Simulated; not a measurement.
# Cl₃GaH₅NSi: a spread of methods and bases, part 2 of 2

Gaussian basis; the settings change from run to run. The steps go on from the part before.

### Step 8. SPW92/pcseg-2

in.yaml

```yaml
crystal:
  periodic: [false, false, false]
  atoms:
    - {symbol: Si, position_ang: [-0.039632, -1.302275, 1.024800]}
    - {symbol: N, position_ang: [0.677028, -0.212847, -0.222118]}
    - {symbol: Ga, position_ang: [-0.442419, 1.420998, -0.838663]}
    - {symbol: Cl, position_ang: [-2.208099, 0.476555, -1.635360]}
    - {symbol: Cl, position_ang: [0.924062, 2.264975, -2.279747]}
    - {symbol: Cl, position_ang: [-0.683758, 2.513109, 1.003590]}
    - {symbol: H, position_ang: [0.938583, -2.384683, 1.290448]}
    - {symbol: H, position_ang: [-1.285379, -1.837373, 0.445052]}
    - {symbol: H, position_ang: [-0.259795, -0.473686, 2.224578]}
    - {symbol: H, position_ang: [1.557394, 0.191100, 0.091960]}
    - {symbol: H, position_ang: [0.887216, -0.712772, -1.083939]}
basis:
  gaussian: {orbitals: pcseg-2}
hamiltonian: {xc: {name: SPW92}}
```

Command:

```bash
> dft run in.yaml --threads 4 --pin off --events-out ev --progress --plain --max-ram 11315MiB
```

Log:

```text
Functional definition: SPW92
  name "SPW92"
  cite "Dirac, Proc. Camb. Phil. Soc. 26, 376 (1930) doi:10.1017/S0305004100016108"
  cite "Slater, Phys. Rev. 81, 385 (1951) doi:10.1103/PhysRev.81.385"
  cite "Perdew & Wang, Phys. Rev. B 45, 13244 (1992) doi:10.1103/PhysRevB.45.13244"
  exchange = slater_x
  correlation = pw_c
1858 factors; their error is unknown
mean field evaluation 1: about -99147.2268 eV, gradient 7.7e1 eV
mean field evaluation 2: about -99120.8359 eV, gradient 1.3e2 eV
mean field evaluation 4: about -99157.5681 eV, gradient 1.1e1 eV
mean field evaluation 8: about -99157.7691 eV, gradient 1.5e-1 eV
mean field evaluation 16: about -99157.7110 eV, gradient 2.3e-4 eV
mean field -99157.71098706 eV, -3643.9786672641 hartree, gradient 1.8e-5 eV, S^2 0.000000; 0 other end points of the search recorded, 0 dependent functions left out
reference -99157.71104258 eV, -3643.9786693043 hartree; 54, 54 occupied and 225, 225 virtual orbitals, 1858 factors
Total energy: -99157.71104258 eV, -3643.9786693043 hartree
```

It took 2.3 s on 4 threads of Arm Neoverse V2, shared host; peak memory 0.49 GiB.

### Step 9. B2PLYP/STO-3G

in.yaml: that of step 8 with these lines changed.

```diff
@@ -15,3 +15,3 @@
 basis:
-  gaussian: {orbitals: pcseg-2}
-hamiltonian: {xc: {name: SPW92}}
+  gaussian: {orbitals: STO-3G}
+hamiltonian: {xc: {name: B2PLYP}}
```

Launched as before.

Log:

```text
Functional definition: B2PLYP
  name "B2PLYP"
  cite "Grimme, J. Chem. Phys. 124, 034108 (2006) doi:10.1063/1.2148954"
  cite "Becke, Phys. Rev. A 38, 3098 (1988) doi:10.1103/PhysRevA.38.3098"
  cite "Lee, Yang & Parr, Phys. Rev. B 37, 785 (1988) doi:10.1103/PhysRevB.37.785"
  parameter a = 0.53
  parameter c = 0.27
  exchange = (1 - a)*b88_x + a*exact_x
  correlation = (1 - c)*lyp_c + c*(mp2_os + mp2_ss)
711 factors; integrals over basis functions are off by at most 3.8e-5 eV
mean field evaluation 1: about -98121.6189 eV, gradient 2.1e2 eV
mean field evaluation 2: about -98121.7047 eV, gradient 2.1e2 eV
mean field evaluation 4: about -98232.6150 eV, gradient 2.2e1 eV
mean field evaluation 8: about -98234.9574 eV, gradient 9.8e-2 eV
mean field evaluation 16: about -98234.9395 eV, gradient 1.1e-4 eV
mean field evaluation 32: about -98178.3980 eV, gradient 9.3e1 eV
mean field evaluation 64: about -98185.0683 eV, gradient 5.0e1 eV
mean field -98234.93951203 eV, -3610.0674410336 hartree, gradient 4.3e-6 eV, S^2 0.000000; 2 other end points of the search recorded, 0 dependent functions left out
30 core orbitals not correlated: weight in the atoms' cores, before any rotation towards them, 1.000 or more for the frozen orbitals, at most 0.000 for the correlated occupied ones
reference -98234.93965911 eV, -3610.0674464388 hartree; 24, 24 occupied and 10, 10 virtual orbitals, 711 factors
second order -5.90157148 eV of doubles, -0.00000000 eV of singles
Total energy: -98236.53308341 eV, -3610.1260037017 hartree
```

Run time: 4.1 s. Hardware: 4 threads of Arm Neoverse V2, shared host.

### Step 10. wB97M-V/STO-3G

Set apart from the defaults: coordinates scaled by 1.25.

in.yaml

```yaml
crystal:
  periodic: [false, false, false]
  atoms:
    - {symbol: Si, position_ang: [-0.049540, -1.627844, 1.281000]}
    - {symbol: N, position_ang: [0.846285, -0.266059, -0.277647]}
    - {symbol: Ga, position_ang: [-0.553024, 1.776247, -1.048329]}
    - {symbol: Cl, position_ang: [-2.760124, 0.595694, -2.044200]}
    - {symbol: Cl, position_ang: [1.155078, 2.831218, -2.849684]}
    - {symbol: Cl, position_ang: [-0.854698, 3.141386, 1.254487]}
    - {symbol: H, position_ang: [1.173229, -2.980853, 1.613060]}
    - {symbol: H, position_ang: [-1.606724, -2.296716, 0.556316]}
    - {symbol: H, position_ang: [-0.324744, -0.592108, 2.780722]}
    - {symbol: H, position_ang: [1.946742, 0.238876, 0.114950]}
    - {symbol: H, position_ang: [1.109020, -0.890965, -1.354923]}
basis:
  gaussian: {orbitals: STO-3G}
hamiltonian: {xc: {name: wB97M-V}}
output: {forces: true}
```

Launched as before.

Log:

```text
Functional definition: wB97M-V
  name "wB97M-V"
  cite "Mardirossian & Head-Gordon, J. Chem. Phys. 144, 214110 (2016) doi:10.1063/1.4952647"
  cite "Becke, J. Chem. Phys. 107, 8554 (1997) doi:10.1063/1.475007"
  cite "Vydrov & Van Voorhis, J. Chem. Phys. 133, 244103 (2010) doi:10.1063/1.3521275"
  # Of w^i u^j: cxij and so on, Table III.
  parameter omega = 0.3/bohr
  parameter cx = 0.15
  parameter cx01 = 1.007
  parameter cx10 = 0.259
  parameter css00 = 0.443
  parameter css04 = -1.437
  parameter css10 = -4.535
  parameter css20 = -3.390
  parameter css43 = 4.278
  parameter cos00 = 1.000
  parameter cos10 = 1.358
  parameter cos20 = 2.924
  parameter cos21 = -8.812
  parameter cos60 = -1.390
  parameter cos61 = 9.142
  parameter b = 6.0
  parameter c = 0.01
  gx(w, u) = 1 - cx + cx01*u + cx10*w
  gss(w, u) = css00 + css04*u^4 + css10*w + css20*w^2 + css43*w^4*u^3
  gos(w, u) = cos00 + cos10*w + (cos20 + cos21*u)*w^2 + (cos60 + cos61*u)*w^6
  exchange = spin_sum(e_x_unif_sr(omega)*gx(b97_w, b97_u_x)) + cx*exact_x_sr(omega) + exact_x_lr(omega)
  correlation = spin_sum(e_c_pw_mod_same_spin*gss(b97_w, b97_u_same))
      + integral(e_c_pw_mod_opposite_spin*gos(b97_w_opposite, b97_u_opposite)) + vv10(b, c)
690 factors; integrals over basis functions are off by at most 4.8e-5 eV
254 factors; integrals over basis functions are off by at most 9.7e-7 eV
mean field evaluation 1: about -97148.0792 eV, gradient 1.6e2 eV
mean field evaluation 2: about -97932.4033 eV, gradient 8.3e1 eV
mean field evaluation 4: about -98214.0736 eV, gradient 8.7e1 eV
mean field evaluation 8: about -97873.1935 eV, gradient 3.2e2 eV
mean field evaluation 16: about -98258.9636 eV, gradient 4.2e-1 eV
mean field evaluation 32: about -98259.0085 eV, gradient 1.7e-7 eV
mean field evaluation 64: about -98259.0071 eV, gradient 4.8e-2 eV
mean field evaluation 96: about -98259.0002 eV, gradient 2.0e-1 eV
mean field -98259.00848037 eV, -3610.9519593055 hartree, gradient 1.0e-8 eV, S^2 0.000000; 6 other end points of the search recorded, 0 dependent functions left out
the calculation of the forces begins
reference -98259.00851833 eV, -3610.9519607007 hartree; 54, 54 occupied and 10, 10 virtual orbitals, 690 factors
Total energy: -98259.00851833 eV, -3610.9519607007 hartree
Atom 0 at    -0.049540    -1.627844     1.281000 Å, force     0.143630    -0.209114     0.081310 eV/Å
Atom 1 at     0.846285    -0.266059    -0.277647 Å, force     1.897272    -0.483818    -0.702880 eV/Å
Atom 2 at    -0.553024     1.776247    -1.048329 Å, force    -0.568793    -0.312528     0.553401 eV/Å
Atom 3 at    -2.760124     0.595694    -2.044200 Å, force     3.430010     1.597904     1.373595 eV/Å
Atom 4 at     1.155078     2.831218    -2.849684 Å, force    -2.108581    -1.443122     2.336379 eV/Å
Atom 5 at    -0.854698     3.141386     1.254487 Å, force     0.683801    -2.066293    -3.375580 eV/Å
Atom 6 at     1.173229    -2.980853     1.613060 Å, force    -3.203844     3.717798    -1.002245 eV/Å
Atom 7 at    -1.606724    -2.296716     0.556316 Å, force     4.254403     1.929162     1.840924 eV/Å
Atom 8 at    -0.324744    -0.592108     2.780722 Å, force     0.788311    -2.680034    -4.172531 eV/Å
Atom 9 at     1.946742     0.238876     0.114950 Å, force    -4.573793    -2.609302    -1.828087 eV/Å
Atom 10 at     1.109020    -0.890965    -1.354923 Å, force    -0.742417     2.559346     4.895715 eV/Å
Dipole moment:     0.808476    -1.746631     0.880735 e Å
```

Run time: 58 s. Hardware: 4 threads of Arm Neoverse V2, shared host; peak memory 0.33 GiB.

Largest force 5.574 eV/Å, dipole 10.17 D.

### Step 11. All runs side by side

```csv
level,charge,multiplicity,geometry,functions,energy (eV),time
wPBEh/def2-TZVPP,0,1,relaxed,317,-99381.023,12 s
CCSD/def2-mTZVP,0,1,shaken,158,-99300.487,14 s
B3LYP5/def2-mTZVP,0,1,shaken,158,-99394.077,3.9 s
r2SCAN/6-31G*,0,1,relaxed,136,-99387.414,2.5 s
CAM-B3LYP/def2-mTZVP,0,1,relaxed,158,-99406.652,15 s
r2SCAN/aug-pcseg-2,0,1,relaxed,420,-99396.371,30 s
SPW92/pcseg-2,0,1,relaxed,279,-99157.711,2.3 s
B2PLYP/STO-3G,0,1,relaxed,64,-98236.533,4.1 s
wB97M-V/STO-3G,0,1,scaled,64,-98259.009,58 s
```

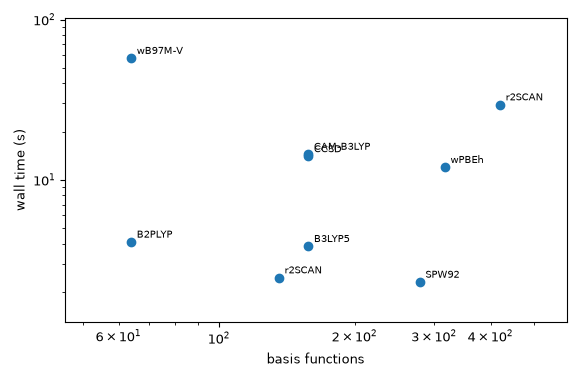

Wall time against the number of basis functions (shared host).

### Step 12. Outcome

This closing draws on all 2 parts.

| quantity | value |
| --- | --- |
| runs | 9 |
| quickest | SPW92/pcseg-2, 2.3 s |
| slowest | wB97M-V/STO-3G, 58 s |
| spread of total energies, same state and geometry | 1170.1 eV |
| dipole, same state and geometry | 6.08 to 6.66 D |

**Reading.** Run time spans a factor of 25, from SPW92/pcseg-2 to wB97M-V/STO-3G. The jobs differ in tasks and options as well as level. The totals spread over 1170 eV; they can't be compared across methods or bases. At the PBE0-D4/def2-TZVP geometry and in the same state, the sound runs without point charges leave forces up to 0.35 eV/Å (r2SCAN/6-31G*), against 5.6 eV/Å where the atoms were moved. At that geometry and state the dipole changes by 9 % between the lowest and highest value.
